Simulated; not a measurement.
Run report: Rh12Cl, single-point calculation (part 1 of 2)

Rh12Cl (slab, 13 atoms in the cell), computed with DFT PBE+D3(BJ), scalar-relativistic, plane waves, PAW, PAW set soft_1, no spin polarisation.

The structure derives from an entry of the Crystallography Open Database. Figures and captions count atoms from 1; the log counts them from 0 in places.

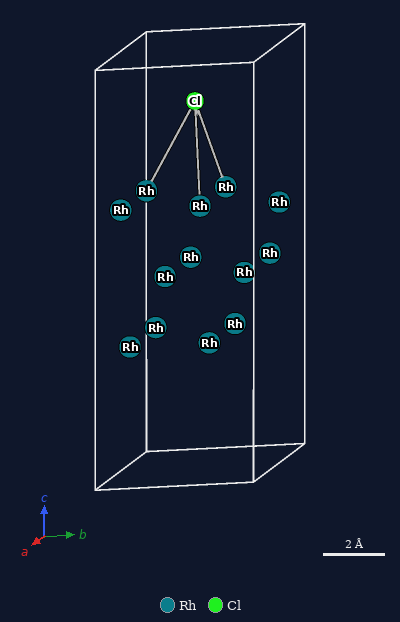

Fig. 1: The structure as given in the input (ball-and-stick view of the cell of the calculation, with the vacuum cut short, seen slightly off an axis).

**Input file**
```yaml
crystal:
  lattice:
    - [5.3650160462, 0.0, 0.0]
    - [-2.6825080231, 4.6462401878, 0.0]
    - [0.0, 0.0, 21.6939918735]
  atoms:
    - { symbol: Rh, position: [0.3333333333, 0.1666666667, 0.1843828477] }
    - { symbol: Rh, position: [0.3333333333, 0.6666666667, 0.1843828477] }
    - { symbol: Rh, position: [0.8333333333, 0.1666666667, 0.1843828477] }
    - { symbol: Rh, position: [0.8333333333, 0.6666666667, 0.1843828477] }
    - { symbol: Rh, position: [0.1666666667, 0.3333333333, 0.2833554871] }
    - { symbol: Rh, position: [0.1666666667, 0.8333333333, 0.2833554871] }
    - { symbol: Rh, position: [0.6666666667, 0.3333333333, 0.2833554871] }
    - { symbol: Rh, position: [0.6666666667, 0.8333333333, 0.2833554871] }
    - { symbol: Rh, position: [0.0, 0.0, 0.3823174601] }
    - { symbol: Rh, position: [0.0, 0.5, 0.3823174601] }
    - { symbol: Rh, position: [0.5, 0.0, 0.3823174601] }
    - { symbol: Rh, position: [0.5, 0.5, 0.3823174601] }
    - { symbol: Cl, position: [0.0833333333, 0.3333333333, 0.5252141671] }
basis:
  ecutwfc: 420
kpoints:
  mp_grid: { grid: [6, 6, 1] }
hamiltonian:
  xc: pbe
  pseudopotentials: { kind: paw, paw: { folder: soft_1 } }
  dispersion: d3bj
scf:
  occupations: { method: gaussian, width: 0.1 }
output:
  forces: true
  eigenvalues: true
  write_density: true
  write_potential: true
  elf: true
  volumetric_format: npy
efield:
  axis: 3
  dipole_correction: true
  ramp_width: 0.04
```

Machine: 2 threads of AMD EPYC (Zen 5), 32 GiB of memory available, shared host.

Launch command:
```bash
dft run input.yaml --threads 2 --pin off --max-ram 6144MiB --backend cpu --events-out ev --progress --plain --runs-dir out
```

**Output**
```
Engine: dft, x86_64-unknown-linux-gnu
Pseudopotentials: kind: paw
Pseudopotential: Rh, paw, valence charge 17, recommended cutoff 420 eV (normal), [file]
Pseudopotential: Cl, paw, valence charge 7, recommended cutoff 420 eV (normal), [file]
Functional definition: PBE
  parameter kappa = 0.804
  parameter beta = 0.06672455060314922
  exchange = pbe_x(kappa = kappa, mu = beta*pi^2/3)
  correlation = pbe_c(beta = beta)
Crystal: 13 atoms, lattice volume = 540.769 Å³
Basis set: ecut = 420 eV, 10531 PW (Γ), exchange–correlation on 72×72×300 points (8 copies of the dense FFT grid, shifted against one another)
Bands: 127, of which v1, the nominal top of the filled ones, is band 106 counted from 1 (105 counted from 0)
Symmetry: 1 space group operations
Space group: P1 (ITA 1), of the structure as read, at distance tolerance 8.1e-5 Å
k-points: 20 of 36 (time reversal used)
Non-local potential: Rh, projectors of the file, l = 0: 3, l = 1: 2, l = 2: 2, l = 3: 1
Non-local potential: Cl, projectors of the file, l = 0: 2, l = 1: 2, l = 2: 1
PAW form: soft (Blöchl's): semilocal exchange-correlation on the pseudo side does not see the compensation charge
PAW one-centre angular grid: Rh, 590 points (default); XC on 64 Gauss nodes
PAW one-centre angular grid: Cl, 110 points (default); XC on 64 Gauss nodes
Initial density: superposition of atomic densities (neutral atoms: chi_scale 0, normalization atom)
Initial wavefunctions: pseudopotential atomic-orbital guess
Functional: x = pbe(κ = 0.804, μ = 0.2195149727645171), c = pbe(β = 0.06672455060314922)
SCF iter   1: F=—  HF=-77920.212082 eV  |F-HF|=—  |Δ(HF+E_count)|=         —  Δρ=6.00e-2  dr2=2.42e1  ethr=3.10e-3  p=-0.000 e·Å  D=-1.22e-5 V/Å  ΔV_dip=0.00 eV  dr2_dipole=3.00e0  V_vac-E_F(+/−)=5.78/5.78 eV  ⟨swp⟩=8.4  Hψ=11165  notcnv=0  defer=35
efield: sawtooth ramp at fractional position 0.8348 (placed from the atoms, in the widest stretch of the axis that holds none; the zero of the levels goes with the place), width 0.0400; the density the first Hamiltonian is built on has a dipole p = -0.000 e·Å; the dipole correction subtracts the counter field D = -1.22e-5 V/Å, which shifts the + side's vacuum level by +0.00 eV against the − side's; the planar-averaged density in the ramp window peaks in size at 6.1e-5 e/Å³
preconditioner: auto → LDOS  [metal: Δε(μ)=0.002 eV  Ē_g=5.736 eV  σ=0.100 eV  W_gap=0.01  n_scr=94 (ndim 8)  ℏωp=17.1 eV  f_vac=0.583  D(μ)=17.69/eV (n_scr^D=124)  β→1.0]
SCF iter   2: F=—  HF=-77929.429284 eV  |F-HF|=—  |Δ(HF+E_count)|=    9.22e0  Δρ=1.18e-1  dr2=3.10e2  ethr=3.10e-3  p=-0.595 e·Å  D=-1.99e-1 V/Å  ΔV_dip=4.32 eV  dr2_dipole=1.20e2  V_vac-E_F(+/−)=9.30/4.97 eV  ⟨swp⟩=3.9  Hψ=6805  notcnv=0  defer=182  recentre
SCF iter   3: F=—  HF=-77915.510933 eV  |F-HF|=—  |Δ(HF+E_count)|=    1.39e1  Δρ=2.37e-2  dr2=9.15e0  ethr=3.10e-3  p=0.001 e·Å  D=1.73e-4 V/Å  ΔV_dip=-0.00 eV  dr2_dipole=3.09e0  V_vac-E_F(+/−)=5.48/5.48 eV  ⟨swp⟩=3.0  Hψ=6649  notcnv=0  defer=168
SCF iter   4: F=—  HF=-77914.624824 eV  |F-HF|=—  |Δ(HF+E_count)|=   8.86e-1  Δρ=1.25e-2  dr2=5.54e0  ethr=3.10e-3  p=-0.106 e·Å  D=-3.53e-2 V/Å  ΔV_dip=0.77 eV  dr2_dipole=2.31e0  V_vac-E_F(+/−)=6.09/5.33 eV  ⟨swp⟩=2.1  Hψ=3127  notcnv=0  defer=180
SCF iter   5: F=—  HF=-77914.134281 eV  |F-HF|=—  |Δ(HF+E_count)|=   4.91e-1  Δρ=7.63e-3  dr2=2.96e0  ethr=2.63e-3  p=-0.234 e·Å  D=-7.83e-2 V/Å  ΔV_dip=1.70 eV  dr2_dipole=1.15e0  V_vac-E_F(+/−)=6.87/5.17 eV  ⟨swp⟩=1.9  Hψ=2385  notcnv=0  defer=180
SCF iter   6: F=—  HF=-77913.846226 eV  |F-HF|=—  |Δ(HF+E_count)|=   2.88e-1  Δρ=2.81e-3  dr2=3.23e-1  ethr=1.40e-3  p=-0.351 e·Å  D=-1.17e-1 V/Å  ΔV_dip=2.55 eV  dr2_dipole=9.18e-2  V_vac-E_F(+/−)=7.62/5.08 eV  ⟨swp⟩=1.1  Hψ=2941  notcnv=0  defer=180
SCF iter   7: F=—  HF=-77915.789303 eV  |F-HF|=—  |Δ(HF+E_count)|=    1.94e0  Δρ=6.17e-2  dr2=1.87e2  ethr=1.53e-4  p=-0.532 e·Å  D=-1.78e-1 V/Å  ΔV_dip=3.86 eV  dr2_dipole=7.36e1  V_vac-E_F(+/−)=8.64/4.78 eV  ⟨swp⟩=3.0  Hψ=4858  notcnv=0  defer=180  recentre
SCF iter   8: F=—  HF=-77915.594694 eV  |F-HF|=—  |Δ(HF+E_count)|=   1.95e-1  Δρ=6.03e-2  dr2=1.82e2  ethr=1.53e-4  p=-0.538 e·Å  D=-1.80e-1 V/Å  ΔV_dip=3.91 eV  dr2_dipole=7.25e1  V_vac-E_F(+/−)=8.66/4.76 eV  ⟨swp⟩=1.3  Hψ=2976  notcnv=0  defer=162
SCF iter   9: F=—  HF=-77913.826540 eV  |F-HF|=—  |Δ(HF+E_count)|=    1.77e0  Δρ=1.55e-3  dr2=6.06e-2  ethr=1.53e-4  p=-0.375 e·Å  D=-1.25e-1 V/Å  ΔV_dip=2.72 eV  dr2_dipole=2.26e-2  V_vac-E_F(+/−)=7.75/5.04 eV  ⟨swp⟩=2.6  Hψ=3828  notcnv=0  defer=162
SCF iter  10: F=—  HF=-77915.236910 eV  |F-HF|=—  |Δ(HF+E_count)|=    1.41e0  Δρ=5.64e-2  dr2=1.57e2  ethr=2.87e-5  p=-0.525 e·Å  D=-1.76e-1 V/Å  ΔV_dip=3.81 eV  dr2_dipole=6.26e1  V_vac-E_F(+/−)=8.58/4.77 eV  ⟨swp⟩=3.0  Hψ=4455  notcnv=0  defer=162  recentre
SCF iter  11: F=—  HF=-77913.846062 eV  |F-HF|=—  |Δ(HF+E_count)|=    1.39e0  Δρ=4.11e-3  dr2=9.35e-1  ethr=2.87e-5  p=-0.417 e·Å  D=-1.40e-1 V/Å  ΔV_dip=3.03 eV  dr2_dipole=4.03e-1  V_vac-E_F(+/−)=8.02/4.99 eV  ⟨swp⟩=2.9  Hψ=4043  notcnv=0  defer=158
SCF iter  12: F=—  HF=-77913.828180 eV  |F-HF|=—  |Δ(HF+E_count)|=   1.79e-2  Δρ=1.84e-3  dr2=1.90e-1  ethr=2.87e-5  p=-0.404 e·Å  D=-1.35e-1 V/Å  ΔV_dip=2.93 eV  dr2_dipole=7.92e-2  V_vac-E_F(+/−)=7.93/5.00 eV  ⟨swp⟩=1.0  Hψ=2862  notcnv=0  defer=158
SCF iter  13: F=—  HF=-77913.822782 eV  |F-HF|=—  |Δ(HF+E_count)|=   5.40e-3  Δρ=8.26e-4  dr2=1.90e-2  ethr=2.87e-5  p=-0.382 e·Å  D=-1.28e-1 V/Å  ΔV_dip=2.78 eV  dr2_dipole=7.23e-3  V_vac-E_F(+/−)=7.79/5.02 eV  ⟨swp⟩=1.6  Hψ=2510  notcnv=0  defer=158
SCF iter  14: F=—  HF=-77913.822119 eV  |F-HF|=—  |Δ(HF+E_count)|=   6.63e-4  Δρ=3.25e-4  dr2=2.71e-3  ethr=8.98e-6  p=-0.385 e·Å  D=-1.29e-1 V/Å  ΔV_dip=2.80 eV  dr2_dipole=1.02e-3  V_vac-E_F(+/−)=7.81/5.01 eV  ⟨swp⟩=1.2  Hψ=2582  notcnv=0  defer=158
SCF iter  15: F=—  HF=-77913.822182 eV  |F-HF|=—  |Δ(HF+E_count)|=   6.28e-5  Δρ=2.13e-4  dr2=1.84e-3  ethr=1.29e-6  p=-0.385 e·Å  D=-1.29e-1 V/Å  ΔV_dip=2.79 eV  dr2_dipole=7.27e-4  V_vac-E_F(+/−)=7.80/5.01 eV  ⟨swp⟩=2.0  Hψ=3408  notcnv=0  defer=158
SCF iter  16: F=—  HF=-77913.822253 eV  |F-HF|=—  |Δ(HF+E_count)|=   7.06e-5  Δρ=2.42e-4  dr2=2.71e-3  ethr=8.71e-7  p=-0.384 e·Å  D=-1.29e-1 V/Å  ΔV_dip=2.79 eV  dr2_dipole=1.07e-3  V_vac-E_F(+/−)=7.80/5.01 eV  ⟨swp⟩=1.1  Hψ=2379  notcnv=0  defer=158
SCF iter  17: F=—  HF=-77913.822223 eV  |F-HF|=—  |Δ(HF+E_count)|=   2.95e-5  Δρ=2.12e-4  dr2=2.06e-3  ethr=8.71e-7  p=-0.385 e·Å  D=-1.29e-1 V/Å  ΔV_dip=2.79 eV  dr2_dipole=7.98e-4  V_vac-E_F(+/−)=7.80/5.01 eV  ⟨swp⟩=1.0  Hψ=2378  notcnv=0  defer=158
SCF iter  18: F=—  HF=-77913.822124 eV  |F-HF|=—  |Δ(HF+E_count)|=   9.96e-5  Δρ=7.02e-5  dr2=2.04e-4  ethr=8.71e-7  p=-0.387 e·Å  D=-1.30e-1 V/Å  ΔV_dip=2.81 eV  dr2_dipole=8.62e-5  V_vac-E_F(+/−)=7.82/5.00 eV  ⟨swp⟩=1.4  Hψ=2425  notcnv=0  defer=158
SCF iter  19: F=—  HF=-77913.822099 eV  |F-HF|=—  |Δ(HF+E_count)|=   2.49e-5  Δρ=2.56e-5  dr2=1.87e-5  ethr=9.65e-8  p=-0.387 e·Å  D=-1.29e-1 V/Å  ΔV_dip=2.81 eV  dr2_dipole=7.14e-6  V_vac-E_F(+/−)=7.81/5.00 eV  ⟨swp⟩=1.4  Hψ=2654  notcnv=0  defer=158
SCF iter  20: F=—  HF=-77913.822532 eV  |F-HF|=—  |Δ(HF+E_count)|=   4.34e-4  Δρ=5.28e-6  dr2=2.50e-7  ethr=8.86e-9  p=-0.387 e·Å  D=-1.29e-1 V/Å  ΔV_dip=2.81 eV  dr2_dipole=3.96e-8  V_vac-E_F(+/−)=7.81/5.01 eV  ⟨swp⟩=1.9  Hψ=2689  notcnv=0  defer=158
SCF iter  21: F=-77913.822533 eV  HF=-77913.822533 eV  |F-HF|=5.60e-8  |Δ(HF+E_count)|=   2.83e-7  Δρ=2.90e-6  dr2=7.91e-8  ethr=4.74e-11  p=-0.387 e·Å  D=-1.29e-1 V/Å  ΔV_dip=2.81 eV  dr2_dipole=5.93e-9  V_vac-E_F(+/−)=7.81/5.01 eV  ⟨swp⟩=22.8  Hψ=22688  notcnv=0
WARN: efield: at this solve's end the planar-averaged density reaches 5.83e-5 e/Å³ inside the ramp window [0.7887, 0.9209] (bound 1e-5 e/Å³), and -5.78e-5 e/Å³ on another of its planes; by the running means of the window's planes the mean density over a ramp is at most 1.06e-5 e/Å³, which is held to the bound (the quickstart, § The vacuum guard, A window that rings); the window's nearer edge stands 5.72 Å from this solve's nearest atom along the axis. Its work functions, free energy, forces, stress, dipole, levels and responses can be off, and this figure does not tell by how much. A short vacuum, a low `basis.ecutwfc` or `basis.ecutrho_ratio` and negative occupations (`scf.occupations.method`) can put density there. See the manual's quickstart, § The vacuum guard
SCF 1 converged in 21 iterations: F = -77913.822533 eV  dr2 = 7.91e-8
  greatest PAW one-centre occupation: 1.000 electrons in one spin orbital (limit 2), on the Rh atom at site 5 (counted from 0), in its partial waves of l = 0
```

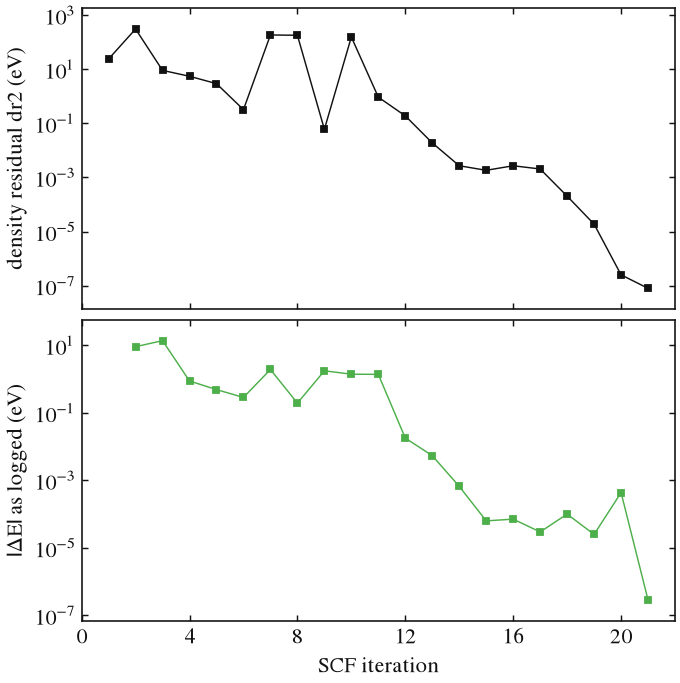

Fig. 2: Convergence of the self-consistent field: density residual dr2 and size of the energy change against the SCF iteration. The residual falls unevenly and jumps up by a factor of two or more 3 times on the way down.

```
WARN: The output density's exchange-correlation potential varies sharply where the density is thin. Do not read a vacuum level from v_tot or v_xc, or from such a field of the output density. On a cell that repeats whose density bears no net charge and no dipole along the vacuum's axis use v_es (v_loc + v_h of the components); under efield.dipole_correction with no amplitude use v_es + v_field, which holds any external_charges[].barrier, or the levels of the report's work_function block, which leave it out; under a non-zero efield.amplitude the vacuum is tilted and has no level; on a cell that repeats and bears such a dipole with no correction it is tilted too, and efield.dipole_correction with no amplitude gives each side of its ramp a level where efield: is served; in a cell that repeats whose density bears a net charge (total_charge, or a fill off its count) it is curved and has none; of a slab under crystal.periodic whose density bears no net charge use v_es, which has a level on each side, short of where the two are joined; of another it falls or rises all the way out and has none; of a slab beside external_charges read slab_vacuum_level instead, which it has where they leave it neutral. The grid or the basis barely resolves most such structure, and the values can differ between equally converged runs; as a rule a tighter scf.convergence.dr2_threshold does not remove it. Where the density itself ripples (under the LDA too) a higher basis.ecutwfc lessens it. The files hold the spikes' plane waves up to the density's cutoff. Files: v_tot_of_output_density and the like, and their columns of v_z.tsv (output.write_potential); v_xc_of_output_density and the like, and their columns of v_comp_z.tsv (output.write_potential_components). Measured: with its Gaussian average of σ = 0.25 Å subtracted twice, the exchange-correlation potential is over 0.1 eV at 1066 of the grid points where the equally averaged density (valence and model cores) is under 1e-3 e/Å³, and 0.989 eV at the most among them, at an averaged density of 7.6e-4 e/Å³. The input density's (outcome.potential() and, of a run that writes arrays, v_tot and v_xc) is over 0.1 eV, so measured, at 1156 points of its own thin density, 0.988 eV at the most. See output.write_potential in the manual, Limitations
SCF converged after 21 iterations
Free energy (F): -77913.822533 eV
Harris-Foulkes:  -77913.822533 eV  (|F-HF|=5.60e-8)
Internal energy: -77913.724255 eV  (E = F + TS)
E sigma→0 (E₀):  -77913.773394 eV
Entropy (-TS):   -0.098278 eV (-7.560 meV/atom)
Fermi energy:    2.721812 eV
Dipole field:    D = -0.129287 V/Å  (p = -0.386372 e·Å, saw-weighted, corrected)
Work function:   Φ+ = 7.8119 eV   Φ− = 5.0072 eV
Levels:          The Fermi level and band energies are counted from a zero that moves with the ramp; work functions are not
Vacuum region:   at the solve's end the planar-averaged density reaches 5.83e-5 e/Å³ inside the ramp window [0.7887, 0.9209] (bound 1e-5 e/Å³), and -5.78e-5 e/Å³ on another of its planes; by the running means of the window's planes the mean density over a ramp is at most 1.06e-5 e/Å³, which is held to the bound (the quickstart, § The vacuum guard, A window that rings)
--- Per-component energies (eV) ---
  E_band       = -4999.536363
  E_kinetic    = 6587.536847
  E_local      = -294648.389295  (includes V_loc(G=0)·N_el)
  E_nonlocal   = 3619.481931
  E_hartree    = 143046.414226
  E_xc         = -2517.752230
  E_vxc        = -3139.541874  (∫ρ·V_xc dr)
  E_paw        = -43901.725454  (= ΣΔE_a)
  E_vpaw       = -3474.039871  (= ΣTr[D̂ρ^β])
  E_aug_tail   = 0.000487  (compensation charges beyond the density's cutoff)
  E_efield     = 0.024976  (sawtooth field / dipole correction)
  E_vefield    = -37.483763  (∫n·V_field dr)
  E_ewald      = 109906.114365
  E_disp       = -5.430109  (pairwise vdW)
  E_smearing   = -0.098278  (= −TS)
  E_closure    = 0.000000  (closes the sum)
  Σ components = -77913.822533   (vs F -77913.822533, Δ=0.00e0)
```
